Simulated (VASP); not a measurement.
# InNi2SbO6 with PBEsol + U: from relaxation to properties

Aim: relax InNi2SbO6, then compute properties on the relaxed cell. The steps: full relaxation (PBEsol + U), second relaxation, density, ELF and potential (PBEsol + U), bands along the symmetry lines (PBEsol + U), density of states (PBEsol + U), vibrations at Γ (PBEsol + U), volume scan with PBEsol + U, fit for PBEsol + U, optical spectrum (PBEsol + U) and total energy, forces and stress (PBEsol + U), changed input. The start is a computed cell from the Materials Project.

Method: PBEsol, DFT+U (Ni d 5 eV), spin-polarised from an antiferromagnetic start; plane waves and PAW (In_d, Ni, Sb, O), in VASP 6.6.1.

**Measured values to reproduce.**

For Ni2InSbO6, trigonal corundum-related Ni3TeO6 type (solid state reaction powder, 1.7 K), “Spin and Dipole Ordering in Ni2InSbO6 and Ni2ScSbO6 with corundum-related structure” (2013, arxiv:1304.0474) gives, by neutron powder diffraction: moment of Ni (ordered Ni moment, helical model, equal on both Ni sites) 1.89 ± 0.05 μB [refined within an incommensurate spiral model; moment direction in the basal plane not …].

### 1. The starting structure

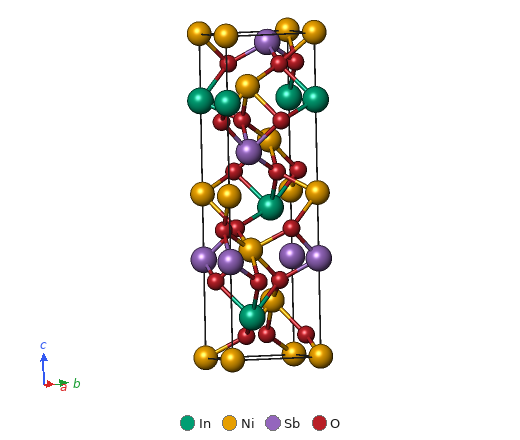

The cell as given, slightly off an axis (indium teal, nickel orange, antimony purple, oxygen red). This picture shows the conventional cell, with its axes. Bonds to atoms that aren't drawn are left out. Some periodic images of atoms are drawn too.

As a file:

```xyz
10
Lattice="2.6432 1.5260 4.7467 -2.6432 1.5260 4.7467 0.0000 -3.0521 4.7467" Properties=species:S:1:pos:R:3 pbc="T T T"
In    0.0000    0.0000    2.9289
Ni    0.0000    0.0000   14.2168
Ni    0.0000    0.0000    7.0228
Sb    0.0000    0.0000    9.9103
O     1.8571    0.0680    6.0909
O    -0.8696   -1.6423    6.0909
O    -0.9875    1.5742    6.0909
O    -1.5349   -0.0688    8.5442
O     0.7078    1.3637    8.5442
O     0.8271   -1.2949    8.5442
```

### 2. Full relaxation (PBEsol + U)

Properties are meant for the cell that this level of theory prefers, so cell and atoms are relaxed first (ISIF = 3) until forces and stress are small; EDIFFG sets the threshold. PBEsol restores the gradient expansion of exchange and is tuned for the cells of solids. A Hubbard U penalises fractional filling of the localised shell, which semilocal functionals favour.

Contents of INCAR:

```
SYSTEM = InNi2SbO6
PREC = Accurate
ENCUT = 520
EDIFF = 1E-06
NELM = 100
ISMEAR = 0
SIGMA = 0.05
LREAL = .FALSE.
ALGO = Normal
GGA = PS
NBANDS = 52
ISPIN = 2
MAGMOM = 0 1 -1 0 0 0 0 0 0 0
LDAU = .TRUE.
LDAUTYPE = 2
LDAUL = -1 2 -1 -1
LDAUU = 0 5 0 0
LDAUJ = 0 0 0 0
LDAUPRINT = 1
LASPH = .TRUE.
LMAXMIX = 4
LORBIT = 11
LWAVE = .FALSE.
LCHARG = .FALSE.
KPAR = 8
IBRION = 2
NSW = 60
ISIF = 3
EDIFFG = -0.01
```

Contents of POSCAR:

```
InNi2SbO6
1.0
    2.6431540372      1.5260256949      4.7466677741
   -2.6431540372      1.5260256949      4.7466677741
    0.0000000000     -3.0520513898      4.7466677741
In Ni Sb O
1 2 1 6
Direct
    0.2056830000      0.2056830000      0.2056830000
    0.9983680000      0.9983680000      0.9983680000
    0.4931743300      0.4931743300      0.4931743300
    0.6959510000      0.6959510000      0.6959510000
    0.7864580000      0.0838620000      0.4128670000
    0.0838620000      0.4128670000      0.7864580000
    0.4128670000      0.7864580000      0.0838620000
    0.3021400000      0.8828500000      0.6150450000
    0.8828500000      0.6150450000      0.3021400000
    0.6150450000      0.3021400000      0.8828500000
```

Contents of KPOINTS:

```
Automatic mesh
0
Gamma
6 6 6
0 0 0
```

Potentials, in the order of the species: In_d, Ni, Sb and O (PBE family, release 64).

Command:

```console
$ mpirun -np 8 vasp_std
```

What it wrote:

```text
[banner, memory and clock lines left out]
running    8 mpi-ranks, on    1 nodes
 distrk:  each k-point on    1 cores,    8 groups
 distr:  one band on    1 cores,    1 groups

 POSCAR found type information on POSCAR InNiSbO
 POSCAR found :  4 types and      10 ions
|                                                                             |
|           W    W    AA    RRRRR   N    N  II  N    N   GGGG   !!!           |
|           W    W   A  A   R    R  NN   N  II  NN   N  G    G  !!!           |
|           W    W  A    A  R    R  N N  N  II  N N  N  G       !!!           |
|           W WW W  AAAAAA  RRRRR   N  N N  II  N  N N  G  GGG   !            |
|           WW  WW  A    A  R   R   N   NN  II  N   NN  G    G                |
|           W    W  A    A  R    R  N    N  II  N    N   GGGG   !!!           |
|                                                                             |
|     For optimal performance we recommend to set                             |
|       NCORE = 2 up to number-of-cores-per-socket                            |
|     NCORE specifies how many cores store one orbital (NPAR=cpu/NCORE).      |
|     This setting can greatly improve the performance of VASP for DFT.       |
|     The default, NCORE=1 might be grossly inefficient on modern             |
|     multi-core architectures or massively parallel machines. Do your        |
|     Unfortunately you need to use the default for GW and RPA                |
|     calculations (for HF NCORE is supported but not extensively tested      |
|     yet).                                                                   |
|                                                                             |

|                                                                             |
|               ----> ADVICE to this user running VASP <----                  |
|                                                                             |
|     You enforced a specific xc type in the INCAR file but a different       |
|     [... a line on the potential file left out ...]
|     I HOPE YOU KNOW WHAT YOU ARE DOING!                                     |
|                                                                             |

 LDA part: xc-table for (Slater+PW92), standard interpolation
 POSCAR, INCAR and KPOINTS ok, starting setup
 FFT: planning ... GRIDC
 FFT: planning ... GRID_SOFT
 FFT: planning ... GRID
 WAVECAR not read
 entering main loop
       N       E                     dE             d eps       ncg     rms          rms(c)
DAV:   1     0.890241611084E+03    0.89024E+03   -0.33183E+04  8348   0.173E+03
DAV:   2     0.891788843021E+02   -0.80106E+03   -0.74260E+03  8912   0.468E+02
DAV:   3    -0.560979794328E+02   -0.14528E+03   -0.13989E+03  9332   0.201E+02
DAV:   4    -0.649770650154E+02   -0.88791E+01   -0.87284E+01 10208   0.521E+01
DAV:   5    -0.652581433042E+02   -0.28108E+00   -0.28013E+00 10744   0.998E+00    0.286E+01
DAV:   6    -0.595423139436E+02    0.57158E+01   -0.76940E+01 12948   0.916E+01    0.295E+01
DAV:   7    -0.598519696463E+02   -0.30966E+00   -0.13481E+01 10884   0.557E+01    0.126E+01
DAV:   8    -0.601704374283E+02   -0.31847E+00   -0.29853E+00 12072   0.135E+01    0.810E+00
DAV:   9    -0.602621102196E+02   -0.91673E-01   -0.37164E-01 11192   0.104E+01    0.358E+00
DAV:  10    -0.602840687251E+02   -0.21959E-01   -0.10909E-01 15248   0.488E+00    0.107E+00
DAV:  11    -0.602882869500E+02   -0.42182E-02   -0.51869E-02  9560   0.189E+00    0.578E-01
DAV:  12    -0.602894467462E+02   -0.11598E-02   -0.38202E-03 11376   0.104E+00    0.231E-01
DAV:  13    -0.602898113261E+02   -0.36458E-03   -0.12282E-03 11964   0.258E-01    0.765E-02
DAV:  14    -0.602898522784E+02   -0.40952E-04   -0.25511E-04 11560   0.140E-01    0.534E-02
DAV:  15    -0.602898628043E+02   -0.10526E-04   -0.47842E-05 10084   0.102E-01    0.295E-02
DAV:  16    -0.602898820046E+02   -0.19200E-04   -0.31033E-05 12936   0.547E-02    0.135E-02
DAV:  17    -0.602898908092E+02   -0.88046E-05   -0.88124E-06  9776   0.276E-02    0.959E-03
DAV:  18    -0.602899003942E+02   -0.95849E-05   -0.12604E-05  7256   0.358E-02    0.772E-03
DAV:  19    -0.602899084482E+02   -0.80540E-05   -0.14294E-05  8288   0.353E-02    0.529E-03
DAV:  20    -0.602899141055E+02   -0.56574E-05   -0.14976E-05  9004   0.344E-02    0.393E-03
DAV:  21    -0.602899169283E+02   -0.28227E-05   -0.84687E-06  7672   0.260E-02    0.267E-03
DAV:  22    -0.602899184645E+02   -0.15362E-05   -0.87092E-06  6948   0.280E-02    0.136E-03
DAV:  23    -0.602899188220E+02   -0.35754E-06   -0.22371E-06  7224   0.101E-02
   1 F= -.60289919E+02 E0= -.60289919E+02  d E =-.602899E+02  mag=    -0.0000
 curvature:   0.00 expect dE= 0.000E+00 dE for cont linesearch  0.000E+00
 trial: gam= 0.00000 g(F)=  0.105E-01 g(S)=  0.459E+00 ort = 0.000E+00 (trialstep = 0.100E+01)
 search vector abs. value=  0.469E+00
 bond charge predicted
       N       E                     dE             d eps       ncg     rms          rms(c)
DAV:   1    -0.640483865936E+02   -0.37585E+01   -0.81876E+01 10624   0.961E+01    0.166E+01
DAV:   2    -0.606645578435E+02    0.33838E+01   -0.12345E+01  9708   0.492E+01    0.844E+00
DAV:   3    -0.603996655393E+02    0.26489E+00   -0.13410E+00 11996   0.181E+01    0.528E+00
DAV:   4    -0.603652889659E+02    0.34377E-01   -0.21043E-01 12824   0.544E+00    0.218E+00
DAV:   5    -0.603387027613E+02    0.26586E-01   -0.50454E-02 15044   0.385E+00    0.124E+00
DAV:   6    -0.603355276222E+02    0.31751E-02   -0.28109E-02 10672   0.237E+00    0.510E-01
DAV:   7    -0.603355567414E+02   -0.29119E-04   -0.90226E-03 11748   0.660E-01    0.257E-01
DAV:   8    -0.603353627981E+02    0.19394E-03   -0.17498E-03 12884   0.610E-01    0.751E-02
DAV:   9    -0.603353779240E+02   -0.15126E-04   -0.67532E-04 11728   0.255E-01    0.523E-02
DAV:  10    -0.603353801750E+02   -0.22511E-05   -0.38858E-05 12924   0.620E-02    0.238E-02
DAV:  11    -0.603353842977E+02   -0.41227E-05   -0.21806E-05 11896   0.329E-02    0.739E-03
DAV:  12    -0.603353848143E+02   -0.51661E-06   -0.22127E-06  6372   0.143E-02
   2 F= -.60335385E+02 E0= -.60335385E+02  d E =-.454660E-01  mag=     0.0000
[... from here on, the cycles between the ionic steps are left out ...]
   3 F= -.60425564E+02 E0= -.60425564E+02  d E =-.135645E+00  mag=     0.0000
   4 F= -.60445567E+02 E0= -.60445567E+02  d E =-.200031E-01  mag=     0.0000
   5 F= -.60446990E+02 E0= -.60446990E+02  d E =-.214265E-01  mag=     0.0000
   6 F= -.60453700E+02 E0= -.60453700E+02  d E =-.671000E-02  mag=     0.0000
   7 F= -.60454350E+02 E0= -.60454350E+02  d E =-.735941E-02  mag=     0.0000
   8 F= -.60455704E+02 E0= -.60455704E+02  d E =-.135402E-02  mag=     0.0000
   9 F= -.60455858E+02 E0= -.60455858E+02  d E =-.150796E-02  mag=     0.0000
  10 F= -.60456088E+02 E0= -.60456088E+02  d E =-.230675E-03  mag=     0.0000
  11 F= -.60456093E+02 E0= -.60456093E+02  d E =-.234968E-03  mag=     0.0000
 curvature:  -0.70 expect dE=-0.256E-04 dE for cont linesearch -0.138E-10
 trial: gam= 0.08213 g(F)=  0.359E-04 g(S)=  0.846E-06 ort = 0.987E-07 (trialstep = 0.103E+01)
 search vector abs. value=  0.400E-04
 bond charge predicted
       N       E                     dE             d eps       ncg     rms          rms(c)
DAV:   1    -0.604560836743E+02    0.86896E-05   -0.10379E-02  8336   0.480E-01    0.436E-02
DAV:   2    -0.604561173240E+02   -0.33650E-04   -0.24901E-04 10808   0.120E-01    0.271E-02
DAV:   3    -0.604561208833E+02   -0.35594E-05   -0.15649E-05  9700   0.441E-02    0.162E-02
DAV:   4    -0.604561207176E+02    0.16568E-06   -0.13807E-06  5696   0.160E-02
  12 F= -.60456121E+02 E0= -.60456121E+02  d E =-.281525E-04  mag=     0.0000
 trial-energy change:   -0.000028  1 .order   -0.000028   -0.000038   -0.000018
 step:   2.0164(harm=  2.0164)  dis= 0.00141  next Energy=   -60.456130 (dE=-0.370E-04)
 reached required accuracy - stopping structural energy minimisation
```

Wall time 5.8 min (8 MPI ranks of Intel Xeon 6975P-C (Granite Rapids), shared host); peak memory 4.8 GiB.

Lines that name or quote the potential files are left out of all logs, and their timing lines are given in words.

(Continued in part 2 of 12.)

[Lines on the potential files, build, host, timing and source positions are cut from VASP's logs without a mark.]

[Logs are printed without paths, hosts, clocks, repeated set-up lines and the standing remarks that a program may print on its own settings, such as how far it seeks lower states.]

[Hosts, paths, dates, database ids (printed as entryN), source tags and the programs' standing remarks are cut or masked in the printed files.]

[A measured line is paired with the nearest computed mode of its activity, which favours agreement.]

[In band tables of VASP the shares of atoms and orbitals are scaled to a sum of 1 inside the atoms' spheres.]
